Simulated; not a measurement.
# SiGe₂H (quartet): trial inputs and their diagnosis

3 inputs are run for SiGe₂H (quartet) as typed; the log has to tell whether the result can be used and what must change.

Computed with an electronic-structure code, Gaussian basis. Level: the settings change from run to run.

27 further runs of the same task are left out: 13 that didn't finish, 14 set aside as unsound or not needed. Runs told in other sessions of the task aren't counted.

## Step 1: The geometry

The geometry is a PBE0/def2-TZVP stationary point (not a proven minimum). No spin-orbit coupling is included. The filled d shell of Ge may be among the frozen orbitals whatever the setting's name suggests.

4 atoms, charge 0, spin multiplicity 4.

Atoms are counted from 1 here; the program's logs count them from 0.

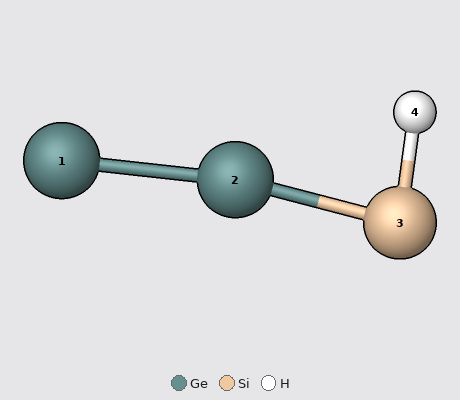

The geometry (germanium teal, silicon light orange, hydrogen white); atoms are numbered from 1 in the order of the file.

Geometry (Å):

```
Ge    0.0000   -0.3383    2.9506
Ge   -0.0001   -0.2370    0.5566
Si    0.0000   -0.4799   -1.7656
H     0.0001    1.0552   -1.7415
```

## Step 2: Try 1

Input file in.yaml:

```yaml
crystal:
  periodic: [false, false, false]
  atoms:
    - {symbol: Ge, position_ang: [-0.000015, -0.338275, 2.950562]}
    - {symbol: Ge, position_ang: [-0.000058, -0.237035, 0.556558]}
    - {symbol: Si, position_ang: [-0.000003, -0.479908, -1.765641]}
    - {symbol: H, position_ang: [0.000075, 1.055218, -1.741479]}
basis:
  gaussian: {orbitals: cc-pVDZ}
magnetization: {spin_polarized: false, initial_magnetization: 3}
correlation: {method: fic_mrcisd_q, electrons: outside_noble_gas, active_space: {window: {electrons: 5, orbitals: 5}, states: [{multiplicity: 4, irrep: 12, weights: [1]}]}}
scf: {omitted_lower_state_checks: [cluster_reference]}
```

On the command line:

```
$ dft run in.yaml --threads 1 --pin off --events-out ev --progress --plain --max-ram 2393MiB
```

What it wrote:

```text
Functional definition: HF
  name "HF"
  cite "Fock, Z. Phys. 61, 126 (1930) doi:10.1007/BF01340294"
  parent pbe
  exchange = exact_x
  correlation = 0
these checks for a lower state are left out or cut short: cluster_reference
1514 factors; integrals over basis functions are off by at most 1.9e-7 eV
mean field evaluation 1: about -120820.0147 eV, gradient 9.2e0 eV
mean field evaluation 2: about -120820.0205 eV, gradient 9.3e0 eV
mean field evaluation 4: about -120820.8197 eV, gradient 2.0e0 eV
mean field evaluation 8: about -120820.8806 eV, gradient 2.7e-1 eV
mean field evaluation 16: about -120820.8758 eV, gradient 4.9e-1 eV
mean field -120820.88815385 eV, -4440.0857443145 hartree, gradient 8.6e-6 eV, S^2 3.750000; 4 other end points of the search recorded, 0 dependent functions left out
reference -120820.88815385 eV, -4440.0857443145 hartree; 41, 38 occupied and 36, 39 virtual orbitals, 1514 factors
WARN: the results are in doubt because the irreps are read in a subgroup of a group that the atoms nearly have; a symmetry tolerance of 3.5e-3 Å or symmetric places take that group, and one of 5.3e-6 Å keeps this one
Error: the irrep 12 is not accepted for these orbitals, which take A, or 1 to 1
```

Run time: 7.5 s. Hardware: 1 thread of Arm Neoverse V1, shared host; peak memory 0.27 GiB.

**Diagnosis.** The run stopped with an error. The symmetry label isn't among those of the (sub)group in which the program labels its orbitals. To mend it, name an irrep that the log lists.

## Step 3: Try 2

Input file in.yaml:

```yaml
crystal:
  periodic: [false, false, false]
  atoms:
    - {symbol: Ge, position_ang: [-0.000015, -0.338275, 2.950562]}
    - {symbol: Ge, position_ang: [-0.000058, -0.237035, 0.556558]}
    - {symbol: Si, position_ang: [-0.000003, -0.479908, -1.765641]}
    - {symbol: H, position_ang: [0.000075, 1.055218, -1.741479]}
basis:
  gaussian: {orbitals: STO-3G}
magnetization: {spin_polarized: false, initial_magnetization: 3}
correlation: {method: sc_nevpt2, electrons: outside_noble_gas}
```

Same command.

What it wrote:

```text
Error: this correlation method needs an active space: name one as the reference
```

Run time: 0.03 s. Hardware: 1 thread of Arm Neoverse V1, shared host.

Diagnosis: The run was refused. This method needs an active space and has none. Cure: add an active_space block.

## Step 4: Try 3

Input file in.yaml:

```yaml
crystal:
  periodic: [false, false, false]
  atoms:
    - {symbol: Ge, position_ang: [-0.000015, -0.338275, 2.950562]}
    - {symbol: Ge, position_ang: [-0.000058, -0.237035, 0.556558]}
    - {symbol: Si, position_ang: [-0.000003, -0.479908, -1.765641]}
    - {symbol: H, position_ang: [0.000075, 1.055218, -1.741479]}
basis:
  gaussian: {orbitals: STO-3G}
magnetization: {spin_polarized: false, initial_magnetization: 7}
hamiltonian: {pseudopotentials: {relativity: scalar}}
correlation: {method: mp2, electrons: outside_noble_gas}
```

Launched as before.

What it wrote:

```text
Functional definition: HF
  name "HF"
  cite "Fock, Z. Phys. 61, 126 (1930) doi:10.1007/BF01340294"
  parent pbe
  exchange = exact_x
  correlation = 0
454 factors; integrals over basis functions are off by at most 2.0e-5 eV
mean field evaluation 1: about -120365.5984 eV, gradient 8.2e0 eV
mean field evaluation 2: about -120365.6235 eV, gradient 8.2e0 eV
mean field evaluation 4: about -120367.6116 eV, gradient 2.3e0 eV
mean field evaluation 8: about -120367.8505 eV, gradient 6.1e-2 eV
mean field evaluation 16: about -120367.0225 eV, gradient 3.0e0 eV
mean field -120367.85008003 eV, -4423.4369021819 hartree, gradient 3.8e-6 eV, S^2 15.750000; 2 other end points of the search recorded, 0 dependent functions left out
mean field evaluation 32: about -120367.5066 eV, gradient 2.4e0 eV
mean field evaluation 64: about -120367.2249 eV, gradient 5.6e0 eV
33 core orbitals not correlated, not the lowest: weight in the atoms' cores, before any rotation towards them, 0.787 or more for the frozen orbitals, at most 0.197 for the correlated occupied ones
reference -120367.85008003 eV, -4423.4369021819 hartree; 10, 3 occupied and 3, 10 virtual orbitals, 454 factors
second order -0.90195197 eV of doubles, -0.04112807 eV of singles
Total energy: -120368.79316007 eV, -4423.4715597342 hartree
Relativity: scalar
```

Wall time 2.8 s (1 thread of Arm Neoverse V1, shared host).

What is wrong: The run converged, which proves nothing about the input. Far too many unpaired electrons are asked for. Its energy belongs to the state of multiplicity 8, not to the quartet that was meant. Fix: set initial_magnetization to that of the wanted state.

## Step 5: How the runs ended

```
try                  level                ended                                                                                            cause    time
  1  MRCISD+Q(5,5)/cc-pVDZ  stopped by an error  the symmetry label isn't among those of the (sub)group in which the program labels its orbitals   7.5 s
  2     'sc_nevpt2'/STO-3G              refused                                                   this method needs an active space and has none  0.03 s
  3     MP2 on ROHF/STO-3G            converged                                                    far too many unpaired electrons are asked for   2.8 s
```

1 stopped by an error, 1 refused, 1 converged. The input that converges on a wrong geometry or spin is the dangerous one: no error points at it, so geometry and ⟨S²⟩ have to be checked.
